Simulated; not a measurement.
# V_O (site 1) in La2O3 (P-3m1): charge-transition levels and formation energies

Wanted: the transition levels of a vacancy in La2O3 (P-3m1), from a cell of 30 host atoms with 1 O taken out.

Method: place-levels on PBEsol runs: charge-transition levels and formation energies with image-charge correction and potential alignment at the atomic sites; PAW set soft_1.

## 1. Set-up

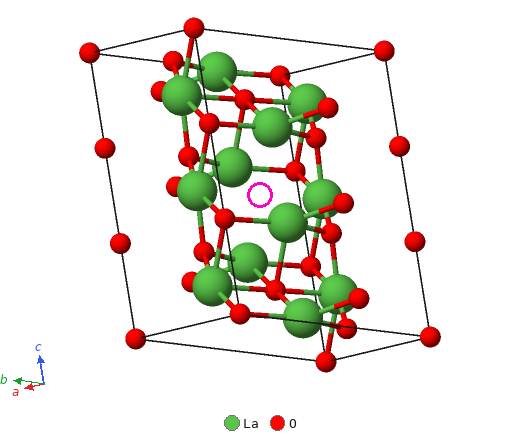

The cell as given, from a free direction (lanthanum green, oxygen red). A ring marks the centre wherever it is empty. Bonds to atoms that aren't drawn are left out. Some periodic images of atoms are drawn too.

The cell holds 29 atoms: 12 La and 17 O. Its edges and angles: a = 7.194 Å, b = 7.194 Å, c = 11.719 Å, α = 74.2°, β = 74.2°, γ = 56.1°. It derives from La2O3 (space group P-3m1). Nearest the centre at fractional (0.500, 0.500, 0.500): La20 at 2.70 Å, La4 at 2.70 Å, La14 at 2.70 Å, La11 at 2.70 Å, La12 at 2.70 Å, La13 at 2.70 Å, O26 at 3.11 Å, O6 at 3.11 Å.

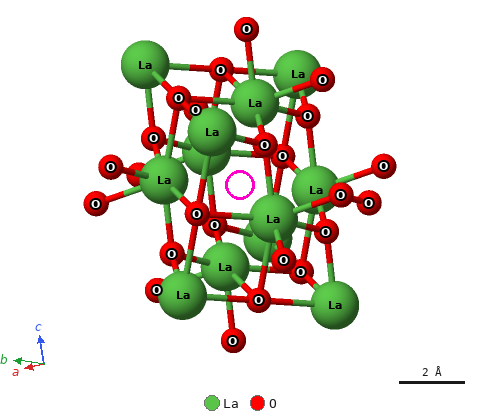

The atoms within 5 Å of the centre. A ring marks the centre wherever it is empty.

Coordinates:

```xyz
29
Lattice="-1.9531 3.3829 6.0410 3.9062 0.0000 6.0410 5.8593 10.1486 0.0000" Properties=species:S:1:pos:R:3 pbc="T T T"
La    1.9531    1.1276    4.5587
La    0.0000    4.5105    4.5587
La    3.9062    2.2552    7.5234
La    1.9531    5.6381    7.5234
O     1.9531    1.1276    2.1385
O     3.9062    4.5105    8.1795
O     0.0000    2.2552    3.9025
O     1.9531    5.6381    9.9435
O     0.0000    0.0000    0.0000
O     1.9531    3.3829    6.0410
La    3.9062    4.5105    4.5587
La    1.9531    7.8934    4.5587
La    5.8593    5.6381    7.5234
La    3.9062    9.0210    7.5234
O     3.9062    4.5105    2.1385
O     5.8593    7.8934    8.1795
O     1.9531    5.6381    3.9025
O     3.9062    9.0210    9.9435
O     1.9531    3.3829    0.0000
La    5.8593    7.8934    4.5587
La    3.9062   11.2762    4.5587
La    7.8124    9.0210    7.5234
La    5.8593   12.4039    7.5234
O     5.8593    7.8934    2.1385
O     7.8124   11.2762    8.1795
O     3.9062    9.0210    3.9025
O     5.8593   12.4039    9.9435
O     3.9062    6.7657    0.0000
O     5.8593   10.1486    6.0410
```

The host's dielectric constants go in as inputs: (4.91, 4.91, 4.84) for the electrons alone, (26.30, 26.30, 27.07) with the ions, from a response run on this crystal (DFPT, PBEsol) at that run's own cell.

The cell's shortest repeat is 6.8 Å.

## 2. The runs of each charge state

Levels follow from differences of total energies between charge states, each relaxed by itself.

Random displacements of about 0.05 Å break the site symmetry at the start, so that the relaxation can reach a distorted minimum if there is one. Forces are taken at one point at (¼, ¼, ¼). The cell holds 1 electron more than the neutral one, with a uniform background that keeps it neutral on the whole. The electron count is odd, so at least one spin is unpaired; this run locks the moment at 1 μB.

The sampling was tested on the host first: at the k-points planned (1x1x1 shifted 0.25 0.25 0.25) its energy lies 0.016 eV an atom from the dense-mesh value, under the bound of 0.02 eV set for this test; that bounds the host's error, not the defect's.

One of the inputs; charge, spin and start change from state to state.

qm1_M1.relax/input.yaml reads:

```yaml
crystal:
  lattice:
    - [-1.95310231, 3.3828725, 6.04102222]
    - [3.90620468, -3.0e-08, 6.04102222]
    - [1.95310236, 3.38287247, 0.0]
  atoms:
    - { symbol: La, position: [0.21064336, 0.54397669, 0.12268997] }
    - { symbol: La, position: [0.71064336, 0.04397669, 0.62268997] }
    - { symbol: La, position: [0.28935664, 0.95602331, 0.37731003] }
    - { symbol: La, position: [0.78935664, 0.45602331, 0.87731003] }
    - { symbol: O, position: [0.01033166, 0.343665, 0.32300167] }
    - { symbol: O, position: [0.51033166, 0.843665, 0.82300167] }
    - { symbol: O, position: [0.48966834, 0.156335, 0.17699833] }
    - { symbol: O, position: [0.98966834, 0.656335, 0.67699833] }
    - { symbol: O, position: [0.0, 0.0, 0.0] }
    - { symbol: O, position: [0.5, 0.5, 0.5] }
  supercell: [1, 1, 3]
  defects: [{ vacancy: 19 }]
total_charge: -1
basis:
  ecutwfc: 420
  xc_grid: 2
hamiltonian:
  xc: pbesol
  pseudopotentials: { kind: paw, paw: { folder: soft_1 }, xc_functional: pbe }
kpoints:
  mp_grid: { grid: [1, 1, 1], shift: [0.25, 0.25, 0.25] }
magnetization:
  spin_polarized: true
  initial_magnetization: 1
  spin_locking: { lock_magnetization: hard }
scf:
  occupations: { method: fixed }
  max_iter: 80
output:
  forces: true
  charged_corrections: { epsilon: [4.91, 4.91, 4.84], static_epsilon: [26.3, 26.3, 27.07] }
relax:
  f_tol: 0.02
  max_steps: 80
  random_displacement: { amplitude: 0.05, seed: 736 }
checkpoint:
  write: "../qm1_M1.relax.run"
  compress: false
  write_wavefunctions: true
  write_every: 100000
```

Run with:

```bash
$ dft run input.yaml --threads 4 --pin off --max-ram 7536MiB --backend cpu --events-out ev --progress --plain --runs-dir out
```

The relaxed structure is kept and the sampling changed to a 2×2×2 shifted mesh.

The run of this state that the levels use, under PBEsol:

qm1_M1.point/input.yaml reads:

```yaml
crystal:
  checkpoint: "../qm1_M1.relax.run"
  host: checkpoint
total_charge: -1
basis:
  ecutwfc: 420
  xc_grid: 2
hamiltonian:
  xc: pbesol
  pseudopotentials: { kind: paw, paw: { folder: soft_1 }, xc_functional: pbe }
kpoints:
  mp_grid: { grid: [2, 2, 2], shift: [0.5, 0.5, 0.5] }
magnetization:
  spin_polarized: true
  initial_magnetization: 1
  spin_locking: { lock_magnetization: hard }
scf:
  occupations: { method: fermi_dirac, width: 0.01 }
  max_iter: 80
output:
  forces: true
  eigenvalues: true
  charged_corrections:
    epsilon: [4.91, 4.91, 4.84]
    static_epsilon: [26.3, 26.3, 27.07]
    defect_position: [0.5, 0.5, 0.5]
  eigenstates: { localisation: true }
  populations: true
  efg: {}
  band_densities: [{ bands: [v1, v1] }, { bands: [c1, c1] }]
  write_density: true
  write_potential: true
  volumetric_format: npy
checkpoint:
  read: "../qm1_M1.relax.run"
  write: "../qm1_M1.point.run"
  compress: false
  write_wavefunctions: false
  write_every: 100000
```

Relaxations under PBEsol at one point at (¼, ¼, ¼); times on 4 threads of Arm Neoverse V1, shared host:

| charge | moment (μB) | occupations | outcome | steps | largest displacement against the far atoms (Å) | time |
| --- | --- | --- | --- | --- | --- | --- |
| −1 | 1 | fixed | converged | 12 | 0.17 | 1.9 min |
| 0 | 0 | fixed | converged | 7 | 0.10 | 33 s |
| +1 | 1 | fixed | converged | 5 | 0.15 | 43 s |
| +2 | 0 | fixed | converged | 5 | 0.25 | 27 s |
| 0 | 2 | fixed | converged | 9 | 0.21 | 92 s |

Single points under PBEsol at a 2×2×2 shifted mesh; times on 4 threads of Arm Neoverse V1, shared host:

| charge | moment (μB) | occupations | outcome | time |
| --- | --- | --- | --- | --- |
| −1 | 1 | fermi-dirac | converged | 75 s |
| 0 | 0 | fermi-dirac | converged | 31 s |
| +1 | 1 | fermi-dirac | converged | 58 s |
| +2 | 0 | fermi-dirac | converged | 27 s |
| 0 | 2 | fermi-dirac | converged | 72 s |

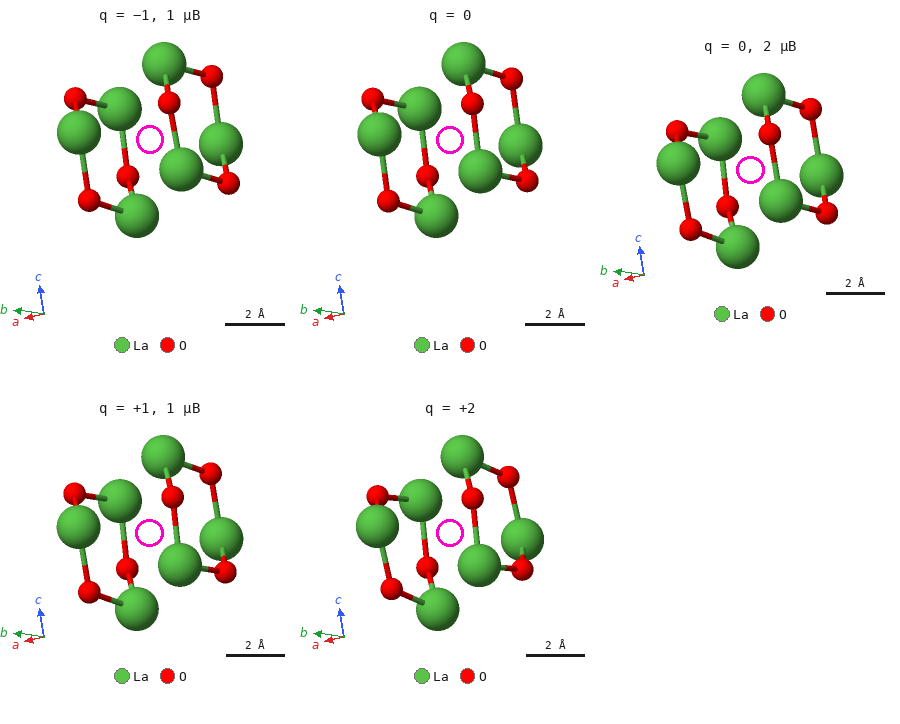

The structures near the centre after relaxation with PBEsol, by charge. A ring marks the centre wherever it is empty.

Distances (Å) from the ideal centre to the nearest atoms after relaxation with PBEsol:

| charge | moment (μB) | 1. | 2. | 3. | 4. | 5. | 6. |
| --- | --- | --- | --- | --- | --- | --- | --- |
| −1 | 1 | La 2.72 | La 2.72 | La 2.75 | La 2.77 | La 2.80 | La 2.84 |
| 0 | 0 | La 2.74 | La 2.75 | La 2.76 | La 2.78 | La 2.78 | La 2.79 |
| 0 | 2 | La 2.74 | La 2.77 | La 2.78 | La 2.81 | La 2.85 | La 2.90 |
| +1 | 1 | La 2.76 | La 2.77 | La 2.82 | La 2.84 | La 2.84 | La 2.84 |
| +2 | 0 | La 2.79 | La 2.79 | O 2.89 | O 2.89 | La 2.91 | O 2.92 |

## 3. Levels against the band edges, PBEsol

A charged cell interacts with its images and the background, and its potential has another zero than the host's. place-levels removes the first by a point-charge model, screened by the static dielectric constant since the ions have relaxed around the charge, and the second by comparing potentials at atoms far from the defect.

The host is a run of the defect-free crystal in the same cutoffs, grids and k-points, so that basis and sampling errors cancel in part in the differences. Its band edges come from a run of the primitive cell that searches the zone for them. Chemical potentials are energies per atom of O (O2 molecule), run with the same functional and cutoff.

levels.point.yaml reads:

```yaml
host:
  run: host.point.run
  levels_from: { run: edges.point.run }
states: [qm1_M1.point.run, q0.point.run, qp1_M1.point.run, qp2.point.run, q0_M2.point.run]
geometry_from:
  qm1_M1.point.run: qm1_M1.relax.run
  q0.point.run: q0.relax.run
  qp1_M1.point.run: qp1_M1.relax.run
  qp2.point.run: qp2.relax.run
  q0_M2.point.run: q0_M2.relax.run
  host.point.run: host.relax.run
chemical_potentials:
  O:
    energy: -558.291301
    dataset: <sha256 of the dataset>
epsilon: [4.91, 4.91, 4.84]
static_epsilon: [26.3, 26.3, 27.07]
vertical:
  - { from: qm1_M1.point.run, to: qm1_M1.point_neutral.run }
  - { from: qp1_M1.point.run, to: qp1_M1.point_neutral.run }
  - { from: qp2.point.run, to: qp2.point_neutral.run }
```

Run with:

```bash
$ dft place-levels levels.point.yaml -- --threads 4 --pin off --max-ram 7536MiB
```

Numbers of over 12 decimals in the logs are rounded to 6 here.

The program printed:

```text
[... repeated set-up lines and file paths are left out, and long positions are rounded to six places ...]
(+2/+1) 1.914 eV above the valence edge, 1.864 eV under the conduction edge
(+1/0) 3.044 eV above the valence edge, 0.734 eV under the conduction edge
(0/-1) 3.764 eV above the valence edge, 0.014 eV under the conduction edge
formation energy of charge +2: +1.355 eV with the Fermi level at the valence edge
formation energy of charge +1: +3.269 eV with the Fermi level at the valence edge
formation energy of charge 0: +6.313 eV with the Fermi level at the valence edge
formation energy of charge -1: +10.077 eV with the Fermi level at the valence edge
vertical -1 to 0: no energy, since no alignment is typed
  the change from vertical[0].from (qm1_M1.point.run) to vertical[0].to (qm1_M1.point_neutral.run): by its potential at epsilon [4.91, 4.91, 4.84] it stands at 0.272 0.268 0.569, with an rms radius of about 2.5 Å (1.3 1.3 1.7 Å across the planes of the cell's [...]
vertical +1 to 0: no energy, since no alignment is typed
  the change from vertical[1].from (qp1_M1.point.run) to vertical[1].to (qp1_M1.point_neutral.run): by its potential at epsilon [4.91, 4.91, 4.84] it stands at 0.501 0.498 0.500, with an rms radius of about 2.1 Å (1.1 0.8 1.7 Å across the planes of the cell's [...]
vertical +2 to 0: no energy, since no alignment is typed
  the change from vertical[2].from (qp2.point.run) to vertical[2].to (qp2.point_neutral.run): by its potential at epsilon [4.91, 4.91, 4.84] it stands at 0.500 0.500 0.500, with an rms radius of about 2.5 Å (1.1 1.0 2.0 Å across the planes of the cell's [...]
  edges by pbesol of host.levels_from (edges.point.run), its mesh sampled to repeats of 30.21 Å (the valence edge +0.058 eV and the conduction edge -0.071 eV from those of the host's own run), gap 3.778 eV; the host is sampled to repeats of 13.53 Å
  the defect's cells are sampled to repeats of 13.53 Å, like sampling
  charge +2: -83550.7425 eV with its correction of +0.529 eV, at epsilon [26.3, 26.3, 27.07], aligned at sites: +0.0881 eV, mean over 17 atomic sites at or beyond 3.38 Å from the defect at [0.5000, 0.5000, 0.5000], with +0.268208 for the charge's moments and [...]
  charge +1: -83539.0087 eV with its correction of +0.087 eV, at epsilon [26.3, 26.3, 27.07], aligned at sites: -0.0013 eV, mean over 17 atomic sites at or beyond 3.38 Å from the defect at [0.5000, 0.5000, 0.5000], with +0.189238 for the charge's moments and [...]
  charge 0: +0.000 eV for its dipole among its images, +0.000 omitted
  charge -1: -83512.5604 eV with its correction of +0.114 eV, at epsilon [26.3, 26.3, 27.07], aligned at sites: -0.0256 eV, mean over 17 atomic sites at or beyond 3.38 Å from the defect at [0.5000, 0.5000, 0.5000], with +0.117152 for the charge's moments and [...]
  charge 0: states[4] (q0_M2.point.run) stands 0.548 eV higher, with a moment of 2.00 μB against 0.00
  of states[3] (qp2.point.run): it parts from the run at its places by a charge that spreads by about 1.1 Å along one vector (1 Å or more is wide), by its potential at epsilon [4.91, 4.91, 4.84], taken for that of held ions (one typed too small widens it), [...]
  of states[2] (qp1_M1.point.run): it parts from the run at its places by a charge that spreads by about 1.1 Å along one vector (1 Å or more is wide), by its potential at epsilon [4.91, 4.91, 4.84], taken for that of held ions (one typed too small widens it), [...]
  of states[1] (q0.point.run): its sublattices stand up to 0.0136 Å off the host's, which by the two runs' forces adds about -0.01 eV to its energy against the host's, and moves the band edges: relax the crystal first, and build the cells on it
  of states[0] (qm1_M1.point.run): it parts from the run at its places by a charge that spreads by about 1.3 Å along one vector (1 Å or more is wide), by its potential at epsilon [4.91, 4.91, 4.84], taken for that of held ions (one typed too small widens it), [...]
  of states[4] (q0_M2.point.run): its sublattices stand up to 0.0420 Å off the host's, which by the two runs' forces adds about -0.02 eV to its energy against the host's, and moves the band edges: relax the crystal first, and build the cells on it; [...]
  of vertical[0].from (qm1_M1.point.run): its displacements don't fall off away from the defect: farther atoms stand 0.032 Å off the host's places. [...]
  of vertical[0].to (qm1_M1.point_neutral.run): its displacements don't fall off away from the defect: farther atoms stand 0.032 Å off the host's places. [...]
  of vertical[1].from (qp1_M1.point.run): its sublattices stand up to 0.0226 Å off the host's, which by the two runs' forces adds about -0.02 eV to its energy against the host's, and moves the band edges: relax the crystal first, and build the cells on it; [...]
  of vertical[2].from (qp2.point.run): its sublattices stand up to 0.0421 Å off the host's, which by the two runs' forces adds about -0.05 eV to its energy against the host's, and moves the band edges: relax the crystal first, and build the cells on it; [...]
  vertical[2].to (qp2.point_neutral.run): levels filled in part (TS 0.010 eV): its energy is of no whole electron's
```

Elapsed: 0.52 s, on 4 threads of Arm Neoverse V1, shared host.

(Continued in part 2 of 2.)

[Logs are printed without paths, hosts, clocks, repeated set-up lines and the standing remarks that a program may print on its own settings, such as how far it seeks lower states.]

[Hosts, paths, dates, database ids (printed as entryN), source tags and the programs' standing remarks are cut or masked in the printed files.]

[Where a table of states has a column of steps, it counts the stored structures, which are thinned; the runs took as many ionic steps or more.]

[A defect's name tells the site on which it was built; relaxed atoms can leave that site.]

[For some hosts the program warned that the k-mesh of the response run may be too coarse for force constants and the static dielectric constant; such warnings are not shown here.]
